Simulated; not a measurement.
**Energy of Mo₁₂CO along a shift of atoms along one path**

System: Mo₁₂CO (slab, 14 atoms in the cell).
Method: DFT PBE, scalar-relativistic, plane waves, PAW, PAW set soft_1, no spin polarisation.

The 6 runs differ only in the geometry, by a shift of atoms along one path in a fixed cell. The shift s is measured from run 4: O14 moves along the Cartesian direction (1.00, 0.00, 0.00), and C13 with it in fixed proportion. The structure derives from an entry of the Crystallography Open Database.

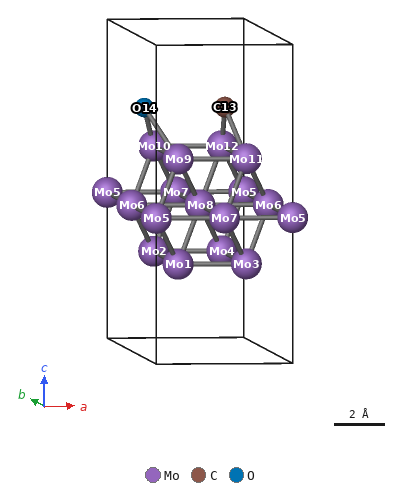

Figure 1. The structure of run 4 (ball-and-stick view of the cell of the calculation, with the vacuum cut short, seen slightly off an axis; atoms are numbered from 1 in the order of the input). An atom can appear more than once, as a periodic image.

### Input of run 4
```yaml
crystal:
  lattice:
    - [5.4740909335, 0.0, 0.0]
    - [-1.8246969778, 5.1610224265, 0.0]
    - [0.0, 0.0, 22.3082441086]
  atoms:
    - { symbol: Mo, position: [0.25, 0.25, 0.1793059095] }
    - { symbol: Mo, position: [0.25, 0.75, 0.1793059095] }
    - { symbol: Mo, position: [0.75, 0.25, 0.1793059095] }
    - { symbol: Mo, position: [0.75, 0.75, 0.1793059095] }
    - { symbol: Mo, position: [0.0, 0.0, 0.2758700111] }
    - { symbol: Mo, position: [0.0, 0.5, 0.2758700111] }
    - { symbol: Mo, position: [0.5, 0.0, 0.2758700111] }
    - { symbol: Mo, position: [0.5, 0.5, 0.2758700111] }
    - { symbol: Mo, position: [0.25, 0.25, 0.3724293166] }
    - { symbol: Mo, position: [0.25, 0.75, 0.3724293166] }
    - { symbol: Mo, position: [0.75, 0.25, 0.3724293166] }
    - { symbol: Mo, position: [0.75, 0.75, 0.3724293166] }
    - { symbol: C, position: [0.7121578243, 0.5833333333, 0.4513239168] }
    - { symbol: O, position: [1.1211755091, 0.5833333333, 0.4513239168] }
basis:
  ecutwfc: 420
kpoints:
  mp_grid: { grid: [5, 5, 1] }
hamiltonian:
  xc: pbe
  pseudopotentials: { kind: paw, paw: { folder: soft_1 } }
scf:
  occupations: { method: gaussian, width: 0.1 }
output:
  forces: true
  eigenvalues: true
efield:
  axis: 3
  dipole_correction: true
  ramp_width: 0.04
```

Command:
```bash
dft run input.yaml --threads 4 --pin off --max-ram 12288MiB --backend cpu --events-out ev --progress --plain --runs-dir out
```

Run 3 differs from it as follows:
```diff
-    - { symbol: C, position: [0.7121578243, 0.5833333333, 0.4513239168] }
-    - { symbol: O, position: [1.1211755091, 0.5833333333, 0.4513239168] }
+    - { symbol: C, position: [0.7444919601, 0.5833333333, 0.4513239168] }
+    - { symbol: O, position: [1.0888413732, 0.5833333333, 0.4513239168] }
```

### Results, with one run withheld

```csv
run,shift s of O14 (Å),"free energy per atom, from the lowest run given (meV)",force along the path (eV/Å)
1,−0.4650,0.00,−2.938
2,−0.3340,52.22,−5.850
3,−0.1770,?,?
4,0.0000,106.32,0.581
5,0.1930,94.89,0.711
6,0.4005,89.51,0.223
```

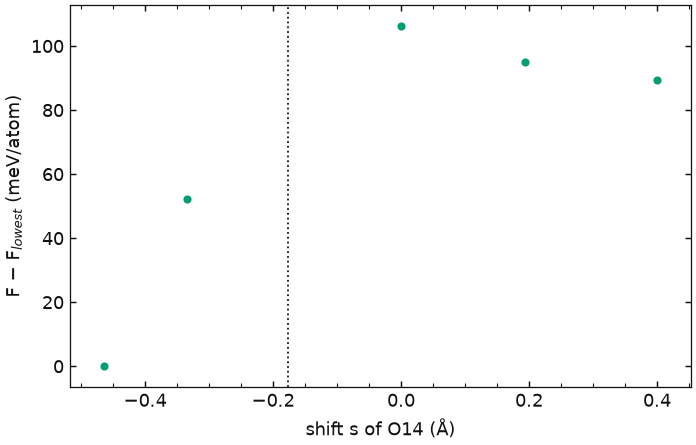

Figure 2. Free energy per atom of the runs given; the dotted line marks run 3.

What should run 3 give?

A cubic polynomial in the coordinate, fitted to the 5 runs given, misses them by at most 3.15 meV per atom. With x = s + 0.0411, it reads F = 102.31 + 33.655 x − 324.36 x² + 404.99 x³ (meV per atom). At run 3 it gives 90.73 meV per atom, and the run itself gives 98.59. The slope of the fit gives a force −dF/ds of −2.020 eV/Å along the path (summed over the atoms that move), and the printed forces give −2.278 eV/Å. The fit has no minimum inside this range. The fit misses that run by 7.86 meV per atom.

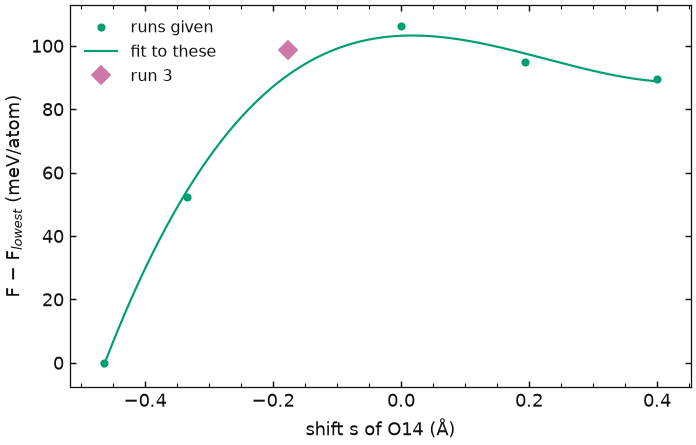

Figure 3. The fit and the withheld run.

### Output, shortened to warnings, some set-up lines, iterations and results (run 3)
```
Basis set: ecut = 420 eV, 12319 PW (Γ), exchange–correlation on 80×80×300 points (8 copies of the dense FFT grid, shifted against one another)
Symmetry: 1 space group operations
k-points: 13 of 25 (time reversal used)
Initial density: superposition of atomic densities (neutral atoms: chi_scale 0, normalization atom)
[...]
SCF iter   1: F=—  HF=-60288.872968 eV  |F-HF|=—  |Δ(HF+E_count)|=         —  Δρ=7.12e-2  dr2=7.11e1  ethr=3.10e-3  p=-0.000 e·Å  D=-1.04e-7 V/Å  ΔV_dip=0.00 eV  …
SCF iter   2: F=—  HF=-60282.337354 eV  |F-HF|=—  |Δ(HF+E_count)|=    6.54e0  Δρ=5.24e-2  dr2=4.26e1  ethr=3.10e-3  p=-0.309 e·Å  D=-8.86e-2 V/Å  ΔV_dip=1.98 eV  …
SCF iter   3: F=—  HF=-60277.609938 eV  |F-HF|=—  |Δ(HF+E_count)|=    4.73e0  Δρ=9.73e-3  dr2=1.00e0  ethr=3.10e-3  p=-0.184 e·Å  D=-5.30e-2 V/Å  ΔV_dip=1.18 eV  …
SCF iter   4: F=—  HF=-60277.485633 eV  |F-HF|=—  |Δ(HF+E_count)|=   1.24e-1  Δρ=2.81e-3  dr2=9.43e-2  ethr=5.63e-4  p=-0.246 e·Å  D=-7.05e-2 V/Å  ΔV_dip=1.57 eV  …
SCF iter   5: F=—  HF=-60277.479948 eV  |F-HF|=—  |Δ(HF+E_count)|=   5.68e-3  Δρ=1.09e-3  dr2=2.05e-2  ethr=5.30e-5  p=-0.252 e·Å  D=-7.23e-2 V/Å  ΔV_dip=1.61 eV  …
SCF iter   6: F=—  HF=-60277.479823 eV  |F-HF|=—  |Δ(HF+E_count)|=   1.25e-4  Δρ=3.99e-4  dr2=2.51e-3  ethr=1.15e-5  p=-0.254 e·Å  D=-7.30e-2 V/Å  ΔV_dip=1.63 eV  …
SCF iter   7: F=—  HF=-60277.480058 eV  |F-HF|=—  |Δ(HF+E_count)|=   2.35e-4  Δρ=1.15e-4  dr2=1.60e-4  ethr=1.41e-6  p=-0.257 e·Å  D=-7.38e-2 V/Å  ΔV_dip=1.65 eV  …
SCF iter   8: F=—  HF=-60277.480115 eV  |F-HF|=—  |Δ(HF+E_count)|=   5.76e-5  Δρ=5.24e-5  dr2=4.92e-5  ethr=9.00e-8  p=-0.259 e·Å  D=-7.43e-2 V/Å  ΔV_dip=1.66 eV  …
SCF iter   9: F=—  HF=-60277.480343 eV  |F-HF|=—  |Δ(HF+E_count)|=   2.27e-4  Δρ=1.94e-5  dr2=6.05e-6  ethr=2.76e-8  p=-0.260 e·Å  D=-7.46e-2 V/Å  ΔV_dip=1.66 eV  …
SCF iter  10: F=—  HF=-60277.480345 eV  |F-HF|=—  |Δ(HF+E_count)|=   1.95e-6  Δρ=8.83e-6  dr2=7.69e-7  ethr=3.40e-9  p=-0.260 e·Å  D=-7.48e-2 V/Å  ΔV_dip=1.67 eV  …
SCF iter  11: F=—  HF=-60277.480345 eV  |F-HF|=—  |Δ(HF+E_count)|=   9.06e-7  Δρ=3.82e-6  dr2=1.54e-7  ethr=4.32e-10  p=-0.261 e·Å  D=-7.48e-2 V/Å  ΔV_dip=1.67 eV  …
SCF iter  12: F=-60277.480346 eV  HF=-60277.480346 eV  |F-HF|=8.88e-8  |Δ(HF+E_count)|=   4.20e-7  Δρ=1.28e-6  dr2=1.53e-8  ethr=5.62e-11  p=-0.261 e·Å  D=-7.48e-2 V/Å  …
SCF 1 converged in 12 iterations: F = -60277.480346 eV  dr2 = 1.53e-8
SCF converged after 12 iterations
Free energy (F): -60277.480346 eV
Harris-Foulkes:  -60277.480346 eV  (|F-HF|=8.88e-8)
Internal energy: -60277.405917 eV  (E = F + TS)
E sigma→0 (E₀):  -60277.443131 eV
Entropy (-TS):   -0.074429 eV (-5.316 meV/atom)
Fermi energy:    2.776556 eV
Dipole field:    D = -0.074839 V/Å  (p = -0.260663 e·Å, saw-weighted, corrected)
Work function:   Φ+ = 6.3379 eV   Φ− = 4.6683 eV
Levels:          The Fermi level and band energies are counted from a zero that moves with the ramp; work functions are not
--- Per-component energies (eV) ---
  E_band       = -3754.524997
  E_kinetic    = 5292.551437
  E_local      = -191861.737264  (includes V_loc(G=0)·N_el)
  E_nonlocal   = 1864.950804
  E_hartree    = 92845.699788
  E_xc         = -2218.408171
  E_vxc        = -2765.377200  (∫ρ·V_xc dr)
  E_paw        = -38803.629971  (= ΣΔE_a)
  E_vpaw       = -1967.528549  (= ΣTr[D̂ρ^β])
  E_aug_tail   = 0.001318  (compensation charges beyond the density's cutoff)
  E_efield     = 0.009754  (sawtooth field / dipole correction)
  E_vefield    = -8.773772  (∫n·V_field dr)
  E_ewald      = 72603.156389
  E_smearing   = -0.074429  (= −TS)
  E_closure    = -0.000000  (closes the sum)
  Σ components = -60277.480346   (vs F -60277.480346, Δ=0.00e0)
--- Forces (eV/Å), atoms counted from 1 ---
  atom   1  Mo    -0.01558801    -0.10408653     0.03482165
  atom   2  Mo     0.01154691     0.07173419     0.10299490
  atom   3  Mo    -0.10091403    -0.18001787     0.18807423
  atom   4  Mo    -0.07594662    -0.01295643    -0.13282980
  atom   5  Mo     0.33102773     0.36233323    -0.47895287
  atom   6  Mo     0.04833271     0.01050144    -0.34878571
  atom   7  Mo     0.21621203     0.43777714    -0.85967781
  atom   8  Mo    -0.16128417    -0.22565904    -0.32308190
  atom   9  Mo    -0.01717065    -0.19138530     0.47465366
  atom  10  Mo    -0.01535014    -0.11022373     2.61287487
  atom  11  Mo    -0.52163783     0.77706765     1.50650014
  atom  12  Mo    -0.83838453     0.40387678     0.65918788
  atom  13  C      1.70857965    -1.02505570    -1.61737635
  atom  14  O     -0.56940754    -0.21390196    -1.81838156
  max |Σ_I F_I| component: 2.13e-5 eV/Å
```

Run times: 6 timed runs behind this (PBE single point; inputs of 14 atoms) needed 51 to 52 s of wall time each (median 52 s), on 4 threads of Arm Neoverse N1. The hosts were shared, so the times are rough. The program was a development build.
